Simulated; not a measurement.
# S_i (4-fold void) (−1) in a 54-atom cell of CdS (F-43m), part 2 of 2

Wanted: the geometry of S_i (4-fold void) at charge −1 in CdS (F-43m), and the states that it brings. We take a cell of 54 host atoms with 1 S put in.

Plane-wave PAW DFT, r2SCAN; relaxation and single points of a defect supercell at fixed charge in a uniform background.

So far: Set-up; Relaxation, r2SCAN.

## Step 2: Relaxation, r2SCAN (continued)

Level of this step: plane-wave PAW DFT, r2SCAN; relaxation of all atoms of a defect supercell at fixed charge in a uniform background; PAW set soft_1.

Relaxation path (22 of 23):

| step | energy less that of the first step (eV) | largest force component (eV/Å) |
| --- | --- | --- |
| 1 | 0.0000 | 2.1530 |
| 2 | -1.2668 | 0.3753 |
| 3 | -1.4221 | 0.4183 |
| 4 | -1.4346 | 0.2852 |
| 5 | -1.4403 | 0.2034 |
| 6 | -1.4864 | 0.0394 |
| 7 | -1.4876 | 0.0286 |
| 8 | -1.4892 | 0.0515 |
| 9 | -1.5020 | 0.1002 |
| 10 | -1.5007 | 0.2247 |
| 11 | -1.5133 | 0.1285 |
| 13 | -1.5212 | 0.0451 |
| 14 | -1.5224 | 0.0125 |
| 15 | -1.5226 | 0.0115 |
| 16 | -1.5227 | 0.0103 |
| 17 | -1.5228 | 0.0090 |
| 18 | -1.5297 | 0.1109 |
| 19 | -1.5632 | 0.1972 |
| 20 | -1.5966 | 0.1783 |
| 21 | -1.6139 | 0.1465 |
| 22 | -1.6258 | 0.0387 |
| 23 | -1.6268 | 0.0166 |

Relaxation step 10 was tried and not accepted.

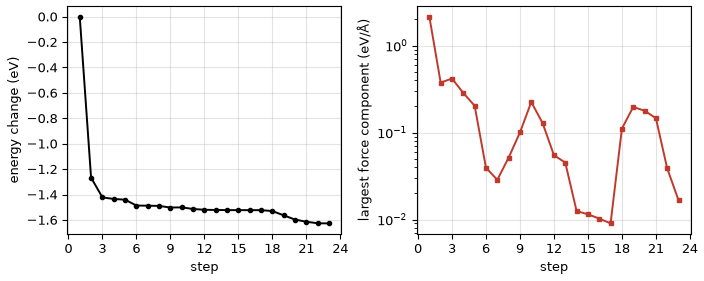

Energy and largest force along the relaxation.

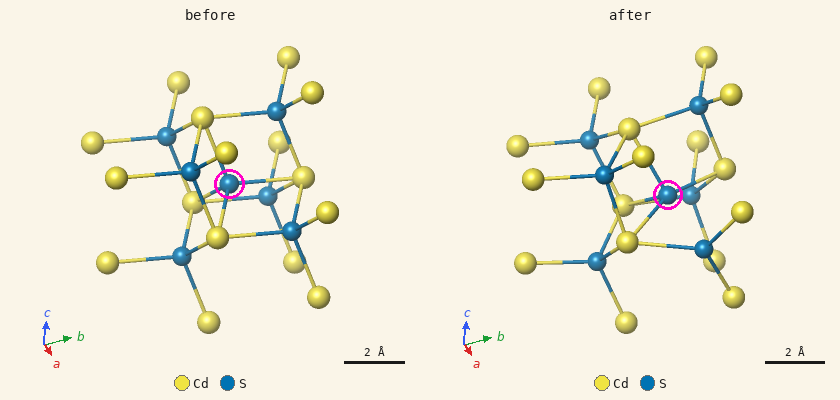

Before and after: the atoms that start within 5 Å of the centre. S55, which moves most, is ringed if it is among them.

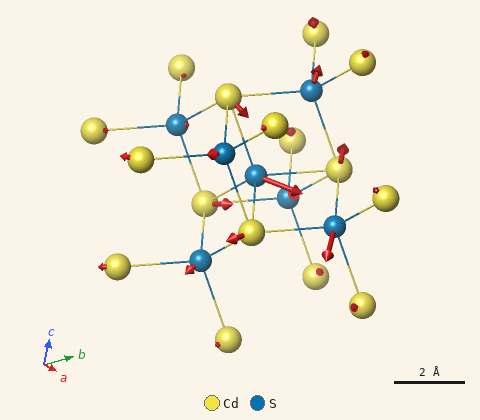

Displacements in the relaxation from the typed sites near the centre, exaggerated, the mean shift taken out; the longest in the cell stands for 0.81 Å.

The atoms that moved most (Å, from the sites as typed, ahead of the random displacement, the mean shift of all atoms taken out):

| atom | dx | dy | dz | length |
| --- | --- | --- | --- | --- |
| S55 | 0.151 | -0.007 | 0.796 | 0.810 |
| S16 | -0.519 | 0.438 | 0.374 | 0.775 |
| Cd5 | 0.331 | -0.299 | -0.266 | 0.519 |
| Cd17 | 0.189 | 0.147 | 0.393 | 0.460 |
| Cd35 | -0.260 | 0.285 | -0.102 | 0.400 |
| S54 | 0.336 | -0.123 | -0.151 | 0.388 |
| S52 | 0.124 | -0.312 | -0.069 | 0.343 |
| Cd13 | -0.077 | -0.104 | 0.316 | 0.342 |

The largest force component ends at 0.0166 eV/Å, within the tolerance of 0.02 eV/Å. The energy fell by 1.63 eV, counted from the randomly displaced start.

Neighbours of S55 at the end:

| atom | distance (Å) |
| --- | --- |
| Cd5 | 2.448 |
| Cd35 | 2.640 |
| S16 | 2.643 |
| Cd13 | 2.688 |
| Cd17 | 2.699 |
| S54 | 3.267 |
| S12 | 3.323 |
| S52 | 3.358 |
| S10 | 3.410 |

## Step 3: Levels and charges at this geometry

The relaxed structure is kept and the sampling changed to a 2×2×2 shifted mesh. This run also reports how far each state near the gap is spread, and the spin density at the nuclei.

The sampling is now a 2×2×2 shifted mesh.

qm1_M1.point/input.yaml reads:

```yaml
crystal:
  checkpoint: "../qm1_M1.relax.run"
  host: checkpoint
total_charge: -1
basis:
  ecutwfc: 500
  xc_grid: 2
hamiltonian:
  xc: r2scan
  pseudopotentials: { kind: paw, paw: { folder: soft_1 } }
kpoints:
  mp_grid: { grid: [2, 2, 2], shift: [0.5, 0.5, 0.5] }
magnetization:
  spin_polarized: true
  initial_magnetization: 1
  spin_locking: { lock_magnetization: hard }
scf:
  occupations: { method: fermi_dirac, width: 0.01 }
  max_iter: 60
output:
  forces: true
  eigenvalues: true
  charged_corrections:
    epsilon: 6.49
    static_epsilon: 10.34
    defect_position: [0.083333, 0.75, 0.75]
  eigenstates: { localisation: true }
  populations: true
  efg: {}
  band_densities: [{ bands: [v1, v1] }, { bands: [c1, c1] }]
  write_density: true
  write_potential: true
  volumetric_format: npy
checkpoint:
  read: "../qm1_M1.relax.run"
  write: "../qm1_M1.point.run"
  compress: false
  write_wavefunctions: false
  write_every: 100000
```

On the command line:

```
$ dft run input.yaml --threads 6 --pin off --max-ram 37683MiB --backend cuda --events-out ev --progress --plain --runs-dir out
```

Numbers of over 12 decimals in the logs are rounded to 6 here.

What it wrote:

```text
[...]
crystal.checkpoint: the structure is that of <dir>, a `relax` run, at its step 23: its result, under r2scan at a charge of -1 e; 55 atoms read, 0 with a starting moment; crystal.structure_sha256 for this input is
Cd: output.efg is read without spin–orbit coupling, which moves field gradients at and beside such atoms by some per cent and up to a factor of two; PAW files take it under magnetization.noncollinear and magnetization.spin_orbit
[...]
concurrent solve slots: 4 of 6 are kept, ahead of what memory takes: no pass of the eigensolver takes more rounds on 4
[...]
GPU FFT provider: cuFFT
GPU libraries: cuBLAS 13.8.2, cuFFT 12.4.0, cuSOLVER 12.3.4
Crystal: 55 atoms, lattice volume = 1371.338 Å³
Basis set: ecut = 500 eV, 34717 PW (Γ), exchange–correlation on 192×192×192 points (8 copies of the dense FFT grid, shifted against one another)
Bands: 426, of which v1, the nominal top of the filled ones, is band 355 counted from 1 (354 counted from 0)
Symmetry: 1 space group operations
[...]
k-points: 4 of 8 (time reversal used)
[...]
Stability of the state it starts from, as read at its close in the collinear treatment: not read, because the mixer in use, unlike msr1, does not test its closes by its own steps (another_mixer); its run was given moments
Starting moments: Σ|m| = 1 μB on 55 of 55 sites; this step starts from the density that it was given
[...]
GPU buffer pool allocated for 884736 grid points (all kernels)
[...]
SCF iter  11: F=-248638.102934 eV  HF=-248638.102934 eV  |F-HF|=1.73e-8  |Δ(HF+E_count)|=   9.08e-9  Δρ=7.47e-7 (↑7.43e-7 ↓7.47e-7)  dr2=2.52e-8  dr2_τ=2.97e-10  dr2_m=4.78e-10  M=1.000 μB ∫|m|=1.171 μB  ethr=9.59e-12  ⟨swp⟩=12.4  Hψ=30672  notcnv=0
SCF 1 converged in 11 iterations: F = -248638.102934 eV  dr2 = 2.52e-8
[...]
this state was not tested for a lower state beside it, because the mixer in use, unlike msr1, does not test its closes by its own steps (another_mixer; see scf.mixing.algorithm and scf.lower_state_search)
SCF converged after 11 iterations
Magnetization: 1.0000 μB (355.0000 up, 354.0000 down)
Absolute magnetization: 1.1743 μB (∫|ρ↑−ρ↓|, with the PAW one-centre terms)
[...]
Per-site moments (μB) at R_I (Å): [(0.000835087, 1.026538), (4.423442570874692e-5, 1.039290), (0.00059265, 1.029655), [... 52 left out ...]
Free energy (F): -248638.102934 eV
[...]
Internal energy: -248638.102934 eV  (E = F + TS)
E sigma→0 (E₀):  -248638.102934 eV
Fermi energy:    8.108439 (↑ 8.121146, ↓ 7.822801) eV
[...]
--- Forces (eV/Å), atoms counted from 1 ---
  atom   1  Cd     0.02289199     0.01466911     0.01145719
  atom   2  S     -0.01942406    -0.02843064     0.00087488
  [... 2 atoms left out ...]
  atom   5  Cd     0.00278799     0.05047625     0.02541231
  [... 4 atoms left out ...]
  atom  10  S     -0.01969315    -0.04106838    -0.03924360
  [... 1 atom left out ...]
  atom  12  S     -0.00029575    -0.00598183    -0.00702729
  atom  13  Cd     0.03704014     0.02123706     0.03015303
  [... 3 atoms left out ...]
  atom  17  Cd     0.00649185     0.01060709     0.01303063
  [... 17 atoms left out ...]
  atom  35  Cd     0.02579970     0.02679545     0.01001832
  [... 12 atoms left out ...]
  atom  48  S     -0.03254432    -0.03816461    -0.05336775
  [... 3 atoms left out ...]
  atom  52  S     -0.03430170    -0.02034437    -0.02339688
  [... 1 atom left out ...]
  atom  54  S      0.01245043     0.01492626     0.02355507
  atom  55  S     -0.02926275    -0.02098782    -0.00095696
  max |Σ_I F_I| component: 7.79e-4 eV/Å
--- PAW observables at the nuclei: V_zz in 10²¹ V/m², potentials from the cell's mean, atoms counted from 1 ---
  [... 8 lines on atoms farther from the defect left out ...]
  atom   5  Cd V_zz =   +13.329104   η = 0.8095   by run symmetry: allowed
            electrostatic potential = -7704.371153 V   contact ρ = 1092716.157445 e/Å³   contact ρ_s (e/Å³): all electrons -0.473789, valence -0.460934
  [... 8 lines on atoms farther from the defect left out ...]
  atom  10  S  V_zz =    +2.686435   η = 0.9455   by run symmetry: allowed
[...]
atom  12  S  V_zz =    -3.336362   η = 0.7429   by run symmetry: allowed
[...]
atom  13  Cd V_zz =    +3.779804   η = 0.4947   by run symmetry: allowed
[...]
atom  17  Cd V_zz =    +3.732789   η = 0.7522   by run symmetry: allowed
[...]
atom  35  Cd V_zz =    -6.383264   η = 0.8051   by run symmetry: allowed
[...]
atom  48  S  V_zz =    -2.651483   η = 0.1418   by run symmetry: allowed
[...]
atom  52  S  V_zz =    +3.606180   η = 0.9328   by run symmetry: allowed
[...]
atom  54  S  V_zz =    -4.071596   η = 0.8754   by run symmetry: allowed
[...]
atom  55  S  V_zz =   +12.654547   η = 0.6142   by run symmetry: allowed
[...]
--- Charged-cell corrections in eV (Makov–Payne, q = -1.000 e, ε = 6.490 of the electrons, 10.340 with the ions) ---
[...]
E_corr1          = +0.288404  (monopole, q²α_M/2εL)
  F Makov-Payne    = n/a  (the rows are of the electrons' constant alone; dft place-levels tells what screens the charge)
[...]
--- Band table (eV; the first three rows and the last of 8) ---
[...]
[... further k-points left out ...]
--- Löwdin populations: 55 sites ---
  site symbol       q [e]    m [muB]
     0     Cd     18.7054     0.0011
     1      S      7.1145    -0.0000
  [... 2 atoms left out ...]
     4     Cd     18.7154    -0.0022
  [... 4 atoms left out ...]
     9      S      7.1111     0.0027
  [... 1 atom left out ...]
    11      S      7.1084     0.0080
    12     Cd     18.7016     0.0070
  [... 3 atoms left out ...]
    16     Cd     18.7030     0.0038
  [... 17 atoms left out ...]
    34     Cd     18.6887    -0.0002
  [... 12 atoms left out ...]
    47      S      7.1167     0.0246
  [... 3 atoms left out ...]
    51      S      7.1231     0.0106
  [... 1 atom left out ...]
    53      S      7.1186     0.0247
    54      S      6.9038     0.3999
  spilling = 0.007265 (of n_electrons = 709.000000)
--- Band densities, each state counted as filled ---
  window                                       electrons  max residual (eV)  cut levels
  bands: [v1, v1]                    1.000000 + 1.000000             3.5e-4           0
  bands: [c1, c1]                    1.000000 + 1.000000             2.5e-4           0
```

It took 29 s on 1 × NVIDIA H100 80GB HBM3 with 6 threads of AMD EPYC 7R13 (Zen 3), shared host; peak memory 3.9 GiB.

Under r2SCAN at a 2×2×2 shifted mesh the largest force component on this structure is 0.08 eV/Å.

States next to the filling edge at the first k-point, on the run's own zero (eigenstates.tsv). The participation number counts the atoms that a state is spread over, of 55; bands count from 0.

| spin | band | energy (eV) | occupation | participation | largest share on | share |
| --- | --- | --- | --- | --- | --- | --- |
| down | 348 | 6.098 | 1.00 | 26.1 | S16 | 0.12 |
| down | 349 | 6.160 | 1.00 | 27.8 | S34 | 0.09 |
| down | 350 | 6.388 | 1.00 | 34.1 | S44 | 0.06 |
| down | 351 | 6.427 | 1.00 | 29.3 | S16 | 0.10 |
| down | 352 | 6.938 | 1.00 | 4.8 | S55 | 0.42 |
| down | 353 | 6.984 | 1.00 | 6.6 | S55 | 0.33 |
| down | 354 | 8.454 | 0.00 | 52.3 | S16 | 0.04 |
| down | 355 | 8.747 | 0.00 | 5.3 | S16 | 0.33 |
| down | 356 | 9.674 | 0.00 | 50.1 | Cd31 | 0.03 |
| down | 357 | 9.924 | 0.00 | 42.8 | Cd9 | 0.06 |
| down | 358 | 10.022 | 0.00 | 38.6 | Cd43 | 0.07 |
| up | 349 | 6.123 | 1.00 | 31.0 | S34 | 0.08 |
| up | 350 | 6.362 | 1.00 | 34.1 | S28 | 0.06 |
| up | 351 | 6.399 | 1.00 | 35.1 | S16 | 0.06 |
| up | 352 | 6.802 | 1.00 | 5.1 | S55 | 0.40 |
| up | 353 | 6.870 | 1.00 | 6.6 | S55 | 0.33 |
| up | 354 | 7.724 | 1.00 | 4.4 | S16 | 0.34 |
| up | 355 | 8.479 | 0.00 | 52.9 | Cd27 | 0.03 |
| up | 356 | 9.663 | 0.00 | 50.2 | Cd31 | 0.03 |
| up | 357 | 9.918 | 0.00 | 43.2 | Cd9 | 0.06 |
| up | 358 | 10.011 | 0.00 | 37.8 | Cd43 | 0.07 |
| up | 359 | 10.044 | 0.00 | 37.6 | Cd51 | 0.09 |

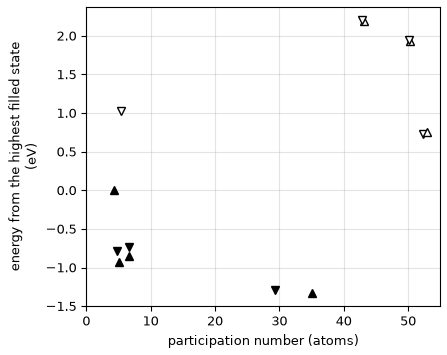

States next to the filling edge at the first k-point: energy against spread. Filled marks are occupied, open marks empty; triangles up and down are the spins.

Under r2SCAN at the first k-point of a 2×2×2 shifted mesh, the highest filled state is spin up, spread over 4 of 55 atoms, and the lowest empty one, 0.73 eV above it, is spin down, spread over 52 of 55 atoms.

Löwdin populations of the atoms near the centre, and their excess over far atoms of the same element, which can also hold differences between inequivalent host sites (the log counts sites from 0):

| atom | distance from the centre (Å) | electrons | excess |
| --- | --- | --- | --- |
| S55 | 0.81 | 6.904 | -0.213 |
| Cd17 | 2.13 | 18.703 | -0.007 |
| Cd13 | 2.26 | 18.702 | -0.008 |
| Cd5 | 2.80 | 18.715 | 0.006 |
| Cd35 | 2.81 | 18.689 | -0.021 |
| S48 | 2.87 | 7.117 | 0.000 |
| S10 | 3.16 | 7.111 | -0.005 |
| S12 | 3.19 | 7.108 | -0.008 |

The largest moments in the atoms' spheres: S16 0.33, S55 0.28, S48 0.02, S54 0.02, S32 0.02, S34 0.01 μB.

Contact couplings A = (2/3) μ0 ge μB gN μN ρs / (2S h), for each element's most abundant magnetic isotope:

| atom | isotope | distance from the centre (Å) | contact spin density (e/Å³) | A (MHz) |
| --- | --- | --- | --- | --- |
| S16 | 33S | 3.38 | 2.01 | 102.1 |
| S55 | 33S | 0.81 | 1.82 | 92.9 |
| Cd23 | 111Cd | 4.78 | -0.555 | 78.3 |
| Cd13 | 111Cd | 2.26 | 0.489 | -69.0 |
| Cd5 | 111Cd | 2.80 | -0.474 | 66.8 |
| Cd21 | 111Cd | 4.83 | -0.451 | 63.6 |
| Cd35 | 111Cd | 2.81 | -0.323 | 45.6 |
| Cd7 | 111Cd | 4.79 | 0.279 | -39.3 |
| Cd17 | 111Cd | 2.13 | 0.232 | -32.7 |
| Cd37 | 111Cd | 5.10 | 0.210 | -29.6 |

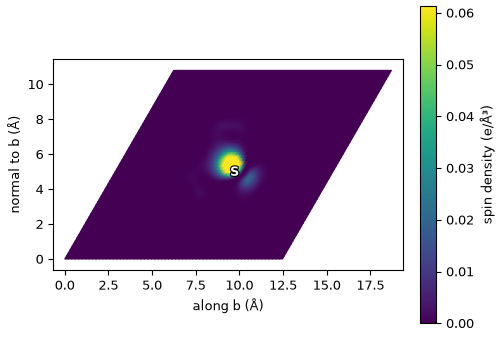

Spin density in the bc plane at fractional x = 0.083, through the centre, with atoms of S within 0.45 Å of it.

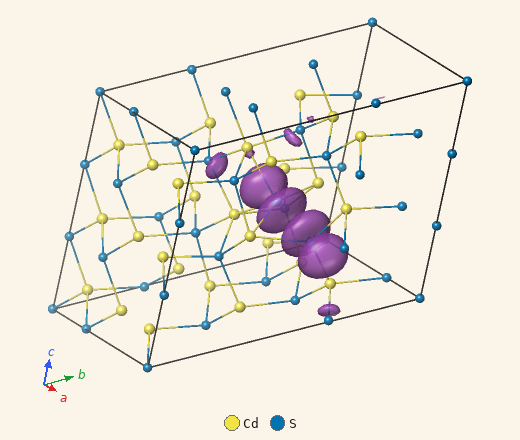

Surface of spin density = 0.011 e/Å³, which holds about 70 % of the integral of its size. Bonds to atoms that aren't drawn are left out.

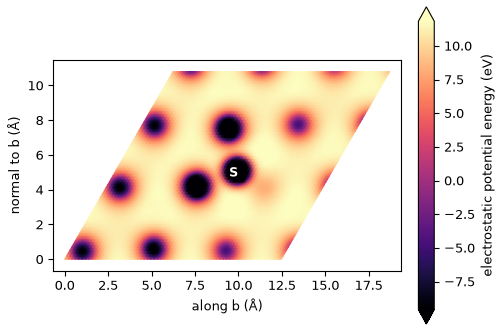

Electrostatic potential energy in the bc plane at fractional x = 0.083, through the centre, with atoms of S within 0.45 Å of it. With pseudopotentials it is smooth inside the atoms' cores, unlike the true potential.

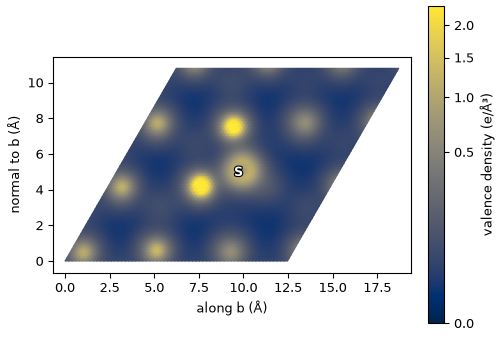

Valence density in the bc plane at fractional x = 0.083, through the centre, with atoms of S within 0.45 Å of it. It is the smooth field of the valence electrons, not physical close to the nuclei. The colour scale is stretched toward low values.

From the caveats of place-levels on the r2SCAN run of this state at a 2×2×2 shifted mesh, each cut to its opening words:

- charge −1 (1 μB): the far atoms show a dipole or second moment of the defect's charge, for which the correction takes or leaves out 0.108 eV: further moments aren't read, and [...]
- charge −1 (1 μB): flagged: stability check not made

## Step 4: Outcome

| Item | Value |
| --- | --- |
| charge | −1 |
| total moment | 1.00 μB, locked in the input |
| energy gained in the first finished relaxation of this state as set up | 1.63 eV, from the start as set up |
| largest displacement from the places given at the start | 0.81 Å |
| neighbours of S55 | Cd 2.45, Cd 2.64, S 2.64, Cd 2.69, Cd 2.70, S 3.27, S 3.32 Å |
| highest filled state at the first k-point | spin up, spread over 4 of 55 atoms |
| lowest empty state at the first k-point | 0.73 eV above it, spin down, spread over 52 of 55 atoms |
| largest moment in an atom's sphere | 0.33 μB on S16 |
| largest contact hyperfine coupling | 102 MHz (33S, S16) |

What this shows: At charge −1 the cell relaxes by 1.63 eV from its start (a figure that depends in part on that start) in its first finished relaxation; after the last one (r2SCAN) atoms stand up to 0.81 Å from the places given at the start; at the first k-point the highest filled state is spread over 4 of 55 atoms and the lowest empty one lies 0.73 eV above it. place-levels (r2SCAN) holds charge −1 at 1 μB, and puts (0/−1) at 2.67 eV (no change of the lowest state) and (−1/−2) at 1.71 eV (with band filling) (no change of the lowest state) above the valence top, with a gap of 1.54 eV. The energy fell by 1.627 eV from the randomly displaced start; against the sites as typed, S55 ends farthest off, by 0.81 Å, once the mean shift is taken out. S55 ends 0.81 Å from where it was put, so the defect's name tells the start alone. Against a neutral run at the same places, place-levels reads the difference in charge as narrow (1.75 Å where it is widest against the cell, wide from 1.76 Å); the carrier so read can be that of either run. Limits: r2SCAN makes the gap too small and tends to spread out bound carriers; spin–orbit coupling, which can matter with heavy atoms, is left out.

[Logs are printed without paths, hosts, clocks, repeated set-up lines and the standing remarks that a program may print on its own settings, such as how far it seeks lower states.]

[Hosts, paths, dates, database ids (printed as entryN), source tags and the programs' standing remarks are cut or masked in the printed files.]

[A defect's name tells the site on which it was built; relaxed atoms can leave that site.]

[For some hosts the program warned that the k-mesh of the response run may be too coarse for force constants and the static dielectric constant; such warnings are not shown here.]
